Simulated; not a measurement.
# GdPd₃: which moments are parallel?

GdPd₃, cubic, space group Pm3̄m (No. 221). Collinear spins, PBE+U. Red arrows stand for moments up, blue ones for moments down; the arrows' direction in space is only a way to draw them. Other atoms are drawn small. Thin lines mark a cell that repeats in the calculation.

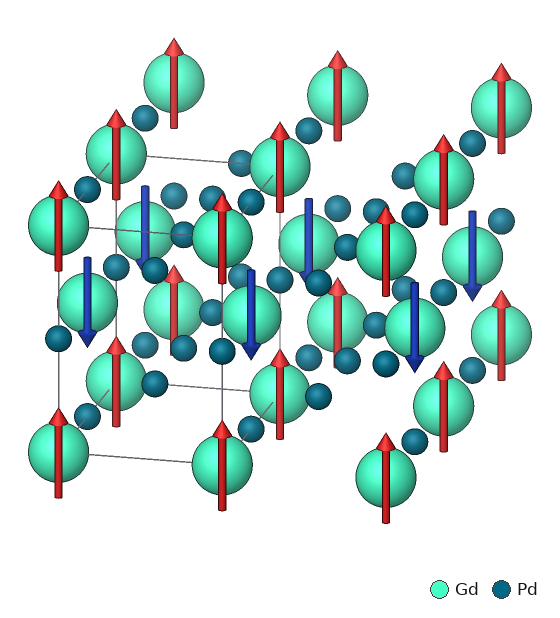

The Gd atoms carry 7.02 μB each, as the program attributes them to the atoms. Counted once each, as many moments point up as down, so the order is antiferromagnetic; the picture shows some atoms more than once. Seen from any one Gd atom, of the 6 Gd at 4.08 Å, 2 are parallel and 4 antiparallel; of the 12 Gd at 5.77 Å, 4 are parallel and 8 antiparallel. Whether this order is the lowest in energy takes runs of other orders to tell.

Run time: 61 s on 2 threads of Arm Neoverse V1, shared host (SCF, PBE+U, spin-polarised, GdPd3, 8 atoms, k-mesh 10×5×10, cutoff 420 eV).
